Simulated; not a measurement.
# Charge state +1 of H_i (6-fold void) in CaWO4 (I4_1/a), part 2 of 2

Aim: the structure, spin and electronic states of H_i (6-fold void) in CaWO4 (I4_1/a) with charge +1. The model is a cell of 144 host atoms with 1 H put in.

Plane-wave PAW DFT, PBEsol; relaxation and single points of a defect supercell at fixed charge in a uniform background.

So far. Step 2 (Geometry, PBEsol): Among the atoms that came to bonding distance: O126–H145 1.02 Å (from 2.09).

## Step 3: Levels and charges at this geometry

Level of this step: plane-wave PAW DFT, PBEsol; single point of a charged defect supercell on the structure relaxed with PBEsol.

This run also reports how far each state near the gap is spread.

The input, qp1.point/input.yaml:

```yaml
crystal:
  checkpoint: "../qp1.relax_smeared.run"
  host: checkpoint
total_charge: 1
basis:
  ecutwfc: 420
  xc_grid: 2
hamiltonian:
  xc: pbesol
kpoints:
  mp_grid: { grid: [1, 1, 1] }
scf:
  occupations: { method: fermi_dirac, width: 0.01 }
  max_iter: 80
output:
  forces: true
  eigenvalues: true
  charged_corrections:
    epsilon: [3.9, 3.9, 3.98]
    static_epsilon: [12.13, 12.13, 10.21]
    defect_position: [0.767532, 0.517532, 0.5]
  eigenstates: { localisation: true }
  populations: true
  band_densities: [{ bands: [v1, v1] }, { bands: [c1, c1] }]
  write_density: true
  write_potential: true
  volumetric_format: npy
  elf: true
checkpoint:
  read: "../qp1.relax_smeared.run"
  write: "../qp1.point.run"
  compress: false
  write_wavefunctions: false
  write_every: 100000
```

Started as:

```console
> dft run input.yaml --threads 4 --pin off --max-ram 15073MiB --backend cpu --events-out ev --progress --plain --runs-dir out
```

Numbers of over 12 decimals in the logs are rounded to 6 here.

The program printed:

```text
[...]
crystal.checkpoint: the structure is that of <dir>, a `relax` run, at its step 21: its result, under pbesol at a charge of 1 e; 145 atoms read, 0 with a starting moment; crystal.structure_sha256 for this input is
[...]
Crystal: 145 atoms, lattice volume = 1842.197 Å³
Basis set: ecut = 420 eV, 36007 PW (Γ), exchange–correlation on 180×180×270 points (8 copies of the dense FFT grid, shifted against one another)
Bands: 721, of which v1, the nominal top of the filled ones, is band 576 counted from 1 (575 counted from 0)
Symmetry: 1 space group operations
[...]
k-points: 1
[...]
SCF iter   1: F=—  HF=-343216.383050 eV  |F-HF|=—  |Δ(HF+E_count)|=         —  Δρ=7.81e-7  dr2=1.69e-8  ethr=4.62e-12  ⟨swp⟩=4.0  Hψ=1772  notcnv=0
[...]
SCF iter   2: F=-343216.383050 eV  HF=-343216.383050 eV  |F-HF|=3.14e-9  |Δ(HF+E_count)|=   4.66e-9  Δρ=5.13e-7  dr2=8.30e-9  ethr=1.46e-12  ⟨swp⟩=7.0  Hψ=3747  notcnv=0
SCF 1 converged in 2 iterations: F = -343216.383050 eV  dr2 = 8.30e-9
[...]
SCF converged after 2 iterations
Free energy (F): -343216.383050 eV
[...]
Internal energy: -343216.383050 eV  (E = F + TS)
E sigma→0 (E₀):  -343216.383050 eV
Fermi energy:    9.265129 eV
[...]
--- Forces (eV/Å), atoms counted from 1 ---
  atom   1  Ca    -0.00158579     0.00008344    -0.00009007
  atom   2  Ca    -0.00012671     0.00037416    -0.00121321
  [... 83 atoms left out ...]
  atom  86  Ca    -0.00248595     0.00188431     0.00052876
  [... 2 atoms left out ...]
  atom  89  O      0.00030905    -0.00327762     0.00141993
  [... 3 atoms left out ...]
  atom  93  O     -0.00127217    -0.00158531     0.00071833
  [... 2 atoms left out ...]
  atom  96  O     -0.00726310    -0.00559555     0.00477873
  [... 26 atoms left out ...]
  atom 123  W      0.00332086     0.00456233    -0.00116491
  atom 124  W      0.00238578     0.00445620     0.00205139
  [... 1 atom left out ...]
  atom 126  O     -0.00309011    -0.00546389     0.00845492
  [... 3 atoms left out ...]
  atom 130  O     -0.00110951    -0.00075580     0.00235603
  atom 131  O      0.00031806    -0.00088283    -0.00088228
  [... 13 atoms left out ...]
  atom 145  H      0.00541446     0.00476207    -0.00403553
  max |Σ_I F_I| component: 2.12e-5 eV/Å
[...]
F Makov-Payne    = n/a  (the rows are of the electrons' constant alone; dft place-levels tells what screens the charge)
[...]
--- Band table (eV) ---
[...]
--- Löwdin populations: 145 sites ---
  site symbol       q [e]
     0     Ca      8.3194
     1     Ca      8.3191
  [... 83 atoms left out ...]
    85     Ca      8.3187
  [... 2 atoms left out ...]
    88      O      6.7837
  [... 3 atoms left out ...]
    92      O      6.7511
  [... 2 atoms left out ...]
    95      O      6.6647
  [... 26 atoms left out ...]
   122      W     12.2552
   123      W     12.2425
  [... 1 atom left out ...]
   125      O      6.7530
  [... 3 atoms left out ...]
   129      O      6.7455
   130      O      6.7338
  [... 13 atoms left out ...]
   144      H      0.6570
  spilling = 0.007970 (of n_electrons = 1152.000000)
--- Band densities, each state counted as filled ---
  window                                       electrons  max residual (eV)  cut levels
  bands: [v1, v1]                               2.000000             2.8e-9           0
  bands: [c1, c1]                               2.000000             1.2e-5           0
```

It took 39 s on 4 threads of Arm Neoverse V1, shared host; peak memory 3.5 GiB; 2.5 min of CPU time.

From eigenstates.tsv, first k-point; energies on the run's zero. The participation number counts the atoms that a state is spread over, of 145; bands count from 0.

```
spin  band  energy (eV)  occupation  participation  largest share on  share
both   570        7.291        2.00           45.2              O104   0.06
both   571        7.309        2.00           43.3               O44   0.06
both   572        7.320        2.00           50.5              O107   0.05
both   573        7.331        2.00           57.0               O81   0.04
both   574        7.439        2.00           87.6               O84   0.02
both   575        7.441        2.00           82.5               O77   0.02
both   576       11.084        0.00            3.8               W64   0.48
both   577       11.392        0.00            4.6               W64   0.44
both   578       11.544        0.00           23.2              W124   0.17
both   579       11.653        0.00           17.4              W124   0.20
both   580       11.690        0.00           18.9              W135   0.18
```

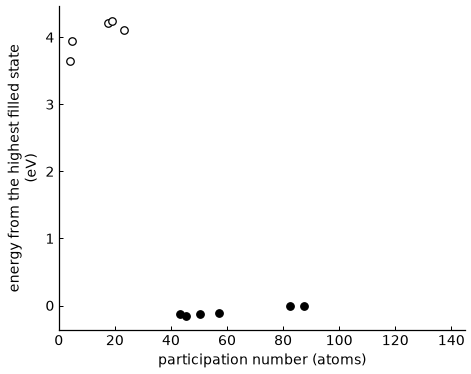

States next to the filling edge at the first k-point: energy against spread. Filled marks are occupied, open marks empty.

Under PBEsol at the zone centre alone, the highest filled state is spread over 83 of 145 atoms, and the lowest empty one, 3.64 eV above it, is spread over 4 of 145 atoms.

Valence electrons by atom (Löwdin), nearest atoms first, with the excess over far atoms of the same element, which can also hold differences between inequivalent host sites (the log counts sites from 0):

| atom | distance from the centre (Å) | electrons | excess |
| --- | --- | --- | --- |
| H145 | 1.08 | 0.657 | - |
| O126 | 1.79 | 6.753 | -0.006 |
| O89 | 1.88 | 6.784 | 0.025 |
| O93 | 2.05 | 6.751 | -0.008 |
| O130 | 2.12 | 6.745 | -0.014 |
| O131 | 2.34 | 6.734 | -0.025 |
| O96 | 2.35 | 6.665 | -0.095 |
| W123 | 2.51 | 12.255 | 0.009 |

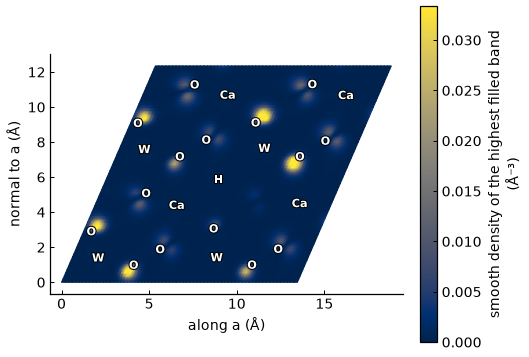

Smooth density of the highest filled band in the ab plane at fractional z = 0.500, through the centre, with atoms of Ca and W and O and H within 0.45 Å of it.

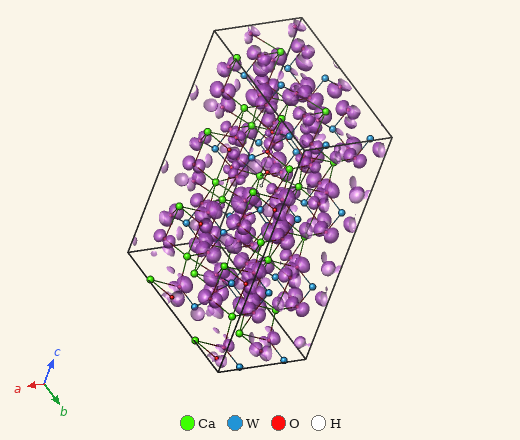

Surface of smooth density of the highest filled band = 0.0038 Å⁻³, which holds about 70 % of the integral of its size. Bonds to atoms that aren't drawn are left out. H lies hidden behind other atoms in this view.

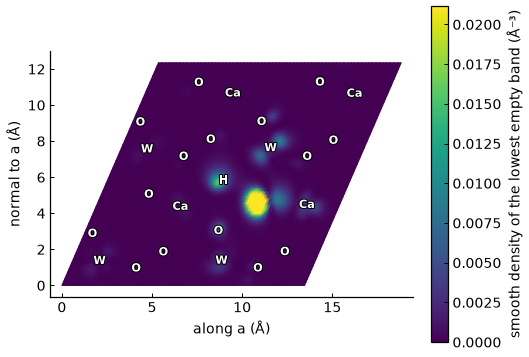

Smooth density of the lowest empty band in the ab plane at fractional z = 0.500, through the centre, with atoms of Ca and W and O and H within 0.45 Å of it.

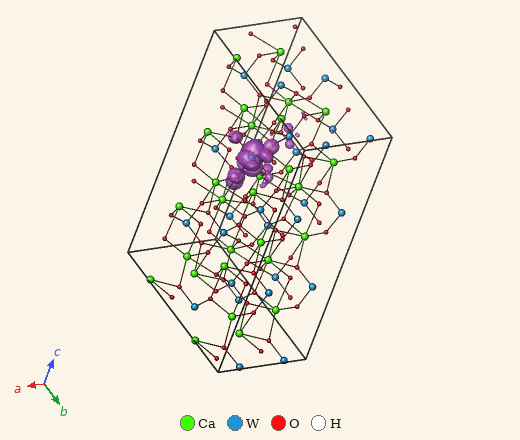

Surface of smooth density of the lowest empty band = 0.027 Å⁻³, which holds about 70 % of the integral of its size. Bonds to atoms that aren't drawn are left out. H lies hidden behind other atoms in this view.

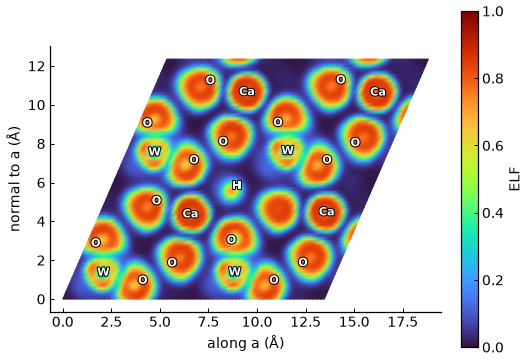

ELF in the ab plane at fractional z = 0.500, through the centre, with atoms of Ca and W and O and H within 0.45 Å of it. It is the smooth field of the valence electrons, not physical close to the nuclei.

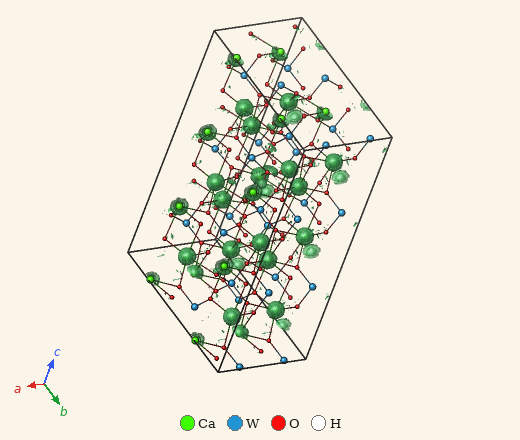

Surface of ELF = 0.85. Bonds to atoms that aren't drawn are left out. H lies hidden behind other atoms in this view.

From the caveats of place-levels on the PBEsol run of this state at the zone centre alone, each cut to its opening words:

- charge +1: it parts from the run at its places by a charge that spreads by about 2.6 Å along one vector (1.6 Å or more is wide), by its potential at epsilon [3.9, 3.9, [...]
- charge +1: its only k-point is the zone centre, where a defect's energies can be off by tenths of an eV or more

## Step 4: Summary of results

| Property | Result |
| --- | --- |
| charge | +1 |
| total moment | none, the run has no spin polarisation |
| energy gained in the first finished relaxation of this state as set up | 13.31 eV, from the start as set up |
| largest displacement from the places given at the start | 1.08 Å |
| neighbours of H145 | O 1.02, O 1.64, Ca 2.36, W 2.49, O 2.50, O 2.60 Å |
| highest filled state at the first k-point | spread over 83 of 145 atoms |
| lowest empty state at the first k-point | 3.64 eV above it, spread over 4 of 145 atoms |

In words: At charge +1 the cell relaxes by 13.31 eV from its start (a figure that depends in part on that start) in its first finished relaxation; after the last one (PBEsol) atoms stand up to 1.08 Å from the places given at the start; at the first k-point the highest filled state is spread over 83 of 145 atoms and the lowest empty one lies 3.64 eV above it. place-levels (PBEsol) holds charge +1 at 0 μB. The energy fell by 13.313 eV from the randomly displaced start; against the sites as typed, H145 ends farthest off, by 1.08 Å, once the mean shift is taken out. H145 ends 1.08 Å from where it was put, so the defect's name tells the start alone. Against a neutral run at the same places, place-levels reads the difference in charge as wide (2.56 Å where it is widest against the cell, wide from 1.64 Å); the carrier so read can be that of either run. Limits: sampling at the zone centre alone can move energies of charged and open-shell states by tenths of an eV or more in cells of this size; PBEsol makes the gap too small and tends to spread out bound carriers; spin–orbit coupling, which can matter with heavy atoms, is left out.

[Logs are printed without paths, hosts, clocks, repeated set-up lines and the standing remarks that a program may print on its own settings, such as how far it seeks lower states.]

[Hosts, paths, dates, database ids (printed as entryN), source tags and the programs' standing remarks are cut or masked in the printed files.]

[A defect's name tells the site on which it was built; relaxed atoms can leave that site.]

[For some hosts the program warned that the k-mesh of the response run may be too coarse for force constants and the static dielectric constant; such warnings are not shown here.]
